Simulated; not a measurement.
# Bands by layer and vacuum level of bilayer T-CdBr2

How far below the vacuum do the levels of bilayer T-CdBr2 lie, and where along the normal do they sit? Spin–orbit coupling is left out of the bands unless a step names it.

Main program and level: unnamed code; DFT, LDA, plane-wave PAW, default files, scalar-relativistic.

The database entry behind the starting cell has ideal inner coordinates that were not refined, so it need not match the best structure at ambient conditions.

## 1. The starting structure

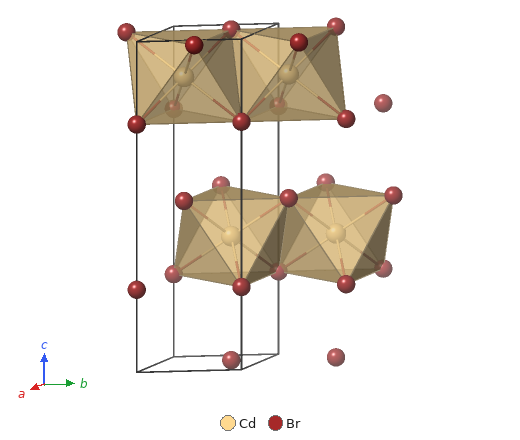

The cell as given, slightly off an axis (cadmium orange, bromine red). 1×2×1 cells are drawn. Bonds to atoms that aren't drawn are left out. Some periodic images of atoms are drawn too.

## 2. The crystal that the slab is cut from

The crystal itself, as given and without relaxation, is the reference for what the surface changes.

input.yaml reads:

```yaml
crystal:
  lattice:
    - [3.985, 0.0, 0.0]
    - [-1.9925, 3.4511112341, 0.0]
    - [0.0, 0.0, 12.561]
  atoms:
    - { symbol: Cd, position: [0.6666666667, 0.3333333333, 0.875] }
    - { symbol: Cd, position: [0.3333333333, 0.6666666667, 0.375] }
    - { symbol: Br, position: [0.0, 0.0, 0.75] }
    - { symbol: Br, position: [0.0, 0.0, 0.25] }
    - { symbol: Br, position: [0.6666666667, 0.3333333333, 0.5] }
    - { symbol: Br, position: [0.3333333333, 0.6666666667, 0.0] }
kpoints:
  mp_grid: { grid: [12, 12, 4] }
scf:
  occupations: { method: fermi_dirac, width: 0.02 }
  n_extra_bands: 12
hamiltonian:
  xc: lda
  pseudopotentials: { kind: paw }
output:
  forces: true
  stress: true
  efg: { contact_densities: true }
  dos:
    projected: true
    de: 0.05
    e_range: [-30, 12]
    nscf_kmesh: { grid: [12, 12, 4] }
```

Launch:

```bash
> dft run input.yaml --threads 4 --pin off --max-ram 12288MiB --backend cpu --events-out ev --progress --plain --runs-dir out
```

Numbers of over 12 decimals in the logs are rounded to 6 here.

The program printed:

```text
scf.n_extra_bands = 12 over 34 filled bands (N_el = 68.0): the run solves 46 bands
Cd: output.efg is read without spin–orbit coupling, which moves field gradients at and beside such atoms by some per cent and up to a factor of two; PAW files take it under magnetization.noncollinear and magnetization.spin_orbit
Engine: dft, aarch64-unknown-linux-gnu
Pseudopotentials: kind: paw
Pseudopotential: Cd, paw, valence charge 20, recommended cutoff 420 eV (normal), Cd.paw
Pseudopotential: Br, paw, valence charge 7, recommended cutoff 420 eV (normal), Br.paw
Functional definition: SPW92
  exchange = slater_x
  correlation = pw_c
Crystal: 6 atoms, lattice volume = 172.747 Å³
Basis set: ecut = 420 eV, 3401 PW (Γ)
Bands: 46, of which v1, the nominal top of the filled ones, is band 34 counted from 1 (33 counted from 0)
Symmetry: 12 space group operations
Space group: P63mc (ITA 186), of the structure as read, at distance tolerance 5.6e-5 Å
k-points: 57 of 576 (time reversal used)
Non-local potential: Cd, projectors of the file, l = 0: 3, l = 1: 2, l = 2: 2, l = 3: 1
Non-local potential: Br, projectors of the file, l = 0: 2, l = 1: 2, l = 2: 2
PAW form: soft (Blöchl's): semilocal exchange-correlation on the pseudo side does not see the compensation charge
PAW frozen core: Cd, regenerated for the run's functional, and the local potential with it (the file was generated under x = pbe(κ = 0.804, μ = 0.219515), c = pbe(β = 0.066725))
PAW frozen core: Br, regenerated for the run's functional, and the local potential with it (the file was generated under x = pbe(κ = 0.804, μ = 0.219515), c = pbe(β = 0.066725))
PAW one-centre angular grid: Cd, 590 points (default); XC on 64 Gauss nodes
PAW one-centre angular grid: Br, 110 points (default); XC on 64 Gauss nodes
Initial density: superposition of atomic densities (neutral atoms: chi_scale 0, normalization atom), corrected by the library's trained network
Initial wavefunctions: pseudopotential atomic-orbital guess
Functional: x = slater, c = lda
SCF iter   1: F=—  HF=-27016.077023 eV  |F-HF|=—  |Δ(HF+E_count)|=         —  Δρ=6.38e-3  dr2=4.56e-2  ethr=1.77e-3  ⟨swp⟩=8.6  Hψ=12678  notcnv=0  defer=17
preconditioner: auto → Resta (q_TF=auto, 2.336 Å⁻¹)  ε∞=3.6  [insulator: Δε(μ)=2.495 eV  Ē_g=12.740 eV  σ=0.020 eV  W_gap=1.00  n_scr=38 (ndim 8)  ℏωp=20.4 eV  f_vac=0.087  D(μ)=0.00/eV (n_scr^D=0)  ε∞_Penn≈3.6]
SCF iter   2: F=—  HF=-27016.066875 eV  |F-HF|=—  |Δ(HF+E_count)|=   1.01e-2  Δρ=2.81e-3  dr2=1.30e-2  ethr=6.71e-5  ⟨swp⟩=2.8  Hψ=5628  notcnv=0  defer=423
SCF iter   3: F=—  HF=-27016.063829 eV  |F-HF|=—  |Δ(HF+E_count)|=   3.05e-3  Δρ=1.05e-3  dr2=1.23e-3  ethr=1.92e-5  ⟨swp⟩=2.0  Hψ=3022  notcnv=0  defer=423
SCF iter   4: F=—  HF=-27016.063644 eV  |F-HF|=—  |Δ(HF+E_count)|=   1.84e-4  Δρ=1.92e-4  dr2=7.78e-5  ethr=1.80e-6  ⟨swp⟩=2.0  Hψ=3180  notcnv=0  defer=423
SCF iter   5: F=—  HF=-27016.063675 eV  |F-HF|=—  |Δ(HF+E_count)|=   3.10e-5  Δρ=3.44e-5  dr2=2.85e-6  ethr=1.14e-7  ⟨swp⟩=2.0  Hψ=2882  notcnv=0  defer=423
SCF iter   6: F=—  HF=-27016.063676 eV  |F-HF|=—  |Δ(HF+E_count)|=   7.76e-7  Δρ=1.22e-5  dr2=4.51e-7  ethr=4.19e-9  ⟨swp⟩=2.4  Hψ=4056  notcnv=0  defer=423
SCF iter   7: F=-27016.063676 eV  HF=-27016.063676 eV  |F-HF|=3.99e-9  |Δ(HF+E_count)|=   3.70e-8  Δρ=2.24e-6  dr2=1.21e-8  ethr=1.47e-10  ⟨swp⟩=10.9  Hψ=12889  notcnv=0
SCF 1 converged in 7 iterations: F = -27016.063676 eV  dr2 = 1.21e-8
  greatest PAW one-centre occupation: 1.000 electrons in one spin orbital (limit 2), on the Cd atom at site 1 (counted from 0), in its partial waves of l = 0
NSCF: frozen V_eff on 57 k-points
SCF converged after 7 iterations
Free energy (F): -27016.063676 eV
Harris-Foulkes:  -27016.063676 eV  (|F-HF|=3.99e-9)
Internal energy: -27016.063676 eV  (E = F + TS)
E sigma→0 (E₀):  -27016.063676 eV
Fermi energy:    5.250739 eV
--- Per-component energies (eV) ---
  E_band       = -1151.925425
  E_kinetic    = 1542.772051
  E_local      = -10349.313157  (includes V_loc(G=0)·N_el)
  E_nonlocal   = 371.675081
  E_hartree    = 4638.819781
  E_xc         = -1392.826972
  E_vxc        = -858.299799  (∫ρ·V_xc dr)
  E_paw        = -16540.907064  (= ΣΔE_a)
  E_vpaw       = -1136.400722  (= ΣTr[D̂ρ^β])
  E_aug_tail   = 0.000022  (compensation charges beyond the density's cutoff)
  E_ewald      = -5288.642602
  E_core_change = 2.359183  (= ΣΔE_core)
  E_smearing   = -0.000000  (= −TS)
  E_closure    = 0.000000  (closes the sum)
  Σ components = -27016.063676   (vs F -27016.063676, Δ=0.00e0)
--- Forces (eV/Å), atoms counted from 1 ---
  atom   1  Cd     0.00000000    -0.00000000     0.00058756
  atom   2  Cd     0.00000000     0.00000000     0.00058756
  atom   3  Br     0.00000000     0.00000000     0.31296718
  atom   4  Br    -0.00000000    -0.00000000     0.31296718
  atom   5  Br     0.00000000     0.00000000    -0.31356134
  atom   6  Br     0.00000000    -0.00000000    -0.31356134
  max |Σ_I F_I| component: 1.32e-5 eV/Å
--- Stress (GPa, compression-positive) ---
       -2.534491       0.000000       0.000000
        0.000000      -2.534491       0.000000
       -0.000000       0.000000      -2.400126
  P = ⅓ Tr σ = -2.4897 GPa (-24.897 kbar)
--- PAW observables at the nuclei: V_zz in 10²¹ V/m², potentials from the cell's mean, atoms counted from 1 ---
  atom   1  Cd V_zz =    +0.692359   η = 0.0000   by run symmetry: allowed
            electrostatic potential = -7702.651151 V   contact ρ = 1031695.244059 e/Å³
  atom   2  Cd V_zz =    +0.692359   η = 0.0000   by run symmetry: allowed
            electrostatic potential = -7702.651151 V   contact ρ = 1031695.244059 e/Å³
  atom   3  Br V_zz =    -4.448071   η = 0.0000   by run symmetry: allowed
            electrostatic potential = -4907.582563 V   contact ρ = 291869.979724 e/Å³
  atom   4  Br V_zz =    -4.448071   η = 0.0000   by run symmetry: allowed
            electrostatic potential = -4907.582563 V   contact ρ = 291869.979724 e/Å³
  atom   5  Br V_zz =    -4.424078   η = 0.0000   by run symmetry: allowed
            electrostatic potential = -4907.585216 V   contact ρ = 291869.976063 e/Å³
  atom   6  Br V_zz =    -4.424078   η = 0.0000   by run symmetry: allowed
            electrostatic potential = -4907.585216 V   contact ρ = 291869.976063 e/Å³
--- Band table (eV; the first three rows and the last of 57) ---
  k-point 0: bands = [... 30 lower, 3.8128, 3.8128, 3.9503, 3.9503, 6.4790, 7.8298, 9.0163, 9.0732, ... 8 higher]
  k-point 1: bands = [... 30 lower, 3.8394, 3.8394, 3.9343, 3.9343, 6.6946, 7.6261, 9.0502, 9.0796, ... 8 higher]
  k-point 2: bands = [... 30 lower, 3.8916, 3.8916, 3.8916, 3.8916, 7.1663, 7.1663, 9.0821, 9.0821, ... 8 higher]
  k-point 56: bands = [... 30 lower, 3.4602, 3.4602, 3.4666, 3.4666, 8.1105, 8.1105, 11.1077, 11.1077, ... 8 higher]
```

The job ended after 21 s (4 threads of Arm Neoverse V1, shared host; peak memory 0.58 GiB).

In the SCF lines HF is the Harris–Foulkes energy and dr2 the Hartree energy of the density residual, in eV; the loop may stop once dr2 is under the threshold and the program's other checks hold. Hψ counts applications of the Hamiltonian.

Numbers from this step:

* free energy: -27016.0637 eV
* Fermi energy: 5.251 eV
* symmetry operations: 12
* pressure: -2.490 GPa
* gap on the k-mesh: 2.528 eV
* zero of energy: valence-band maximum
* share of occupied states in no projected shell: 0.0081 of the occupied states in the window

Recipe: projected DOS times atomic cross section and asymmetry factor (unpolarised light, 45° from the beam), occupied states only, Fermi edge at 20 K, a Lorentzian width of 0.2 eV growing by 0.08 eV per eV of binding energy, and a resolution of 0.45 eV. Curves are cut 10 eV under the photon energy, above any shell that the free atom's threshold puts out of reach, or at the lower edge of the window: 11.2 eV at 21.2 eV, 15.4 eV at 100 eV, 15.4 eV at 1486.7 eV, 15.4 eV at 8047.8 eV and 15.4 eV at 9251.7 eV. Matrix elements of the solid and inelastic losses aren't modelled, nor non-dipole terms, which matter above 3 keV.

How the area divides among the shells (%):

| shell | 21.2 eV | 100 eV | 1486.7 eV | 8047.8 eV | 9251.7 eV |
| --- | --- | --- | --- | --- | --- |
| Cd 5s | 0.0 | 1.0 | 0.6 | 2.6 | 2.9 |
| Cd 4d | 26.1 | 53.4 | 64.9 | 30.7 | 27.5 |
| Br 4s | 0.0 | 17.3 | 11.1 | 36.4 | 39.6 |
| Br 4p | 73.8 | 28.3 | 23.4 | 30.2 | 29.8 |

(Part 1 of 4 ends here.)

[Logs are printed without paths, hosts, clocks, repeated set-up lines and the standing remarks that a program may print on its own settings, such as how far it seeks lower states.]

[Hosts, paths, dates, database ids (printed as entryN), source tags and the programs' standing remarks are cut or masked in the printed files.]

[Maps of the electrostatic potential energy from the program leave out the sawtooth potential of an applied field or a dipole correction, so their vacuum need not be flat; work functions include it.]
